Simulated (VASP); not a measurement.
# Cr: crystal structure

Chromium (Cr) in the cubic space group Im3̄m; a = 2.809 Å. Cell and atoms were relaxed with PBEsol in VASP.

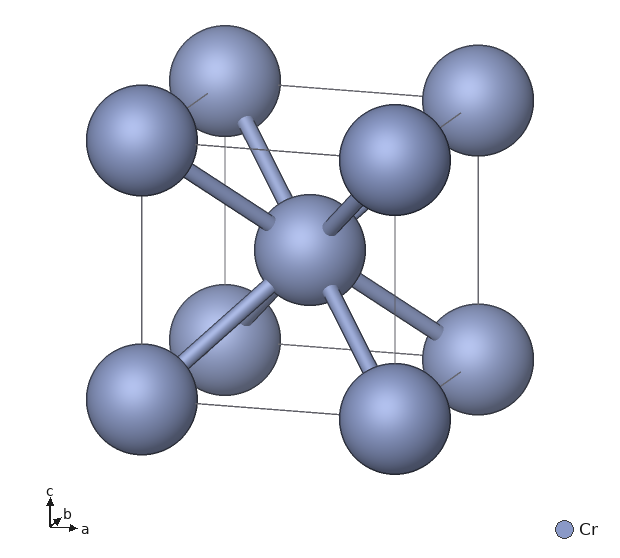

Thin lines mark the conventional cell.

Each Cr has eight Cr neighbours, 2.43 Å away, at the corners of a regular cube. Six more follow at 2.81 Å.

The conventional cell holds 2 formula units in 22.2 Å³, which makes a density of 7.79 g/cm³.

Cost of the run (VASP, cell relaxation, PBEsol, spin-polarised, Cr, 2 atoms, k-mesh 12×12×12, cutoff 450 eV): 56 s of wall time on 4 MPI ranks of Intel Xeon 6975P-C (Granite Rapids), shared host.
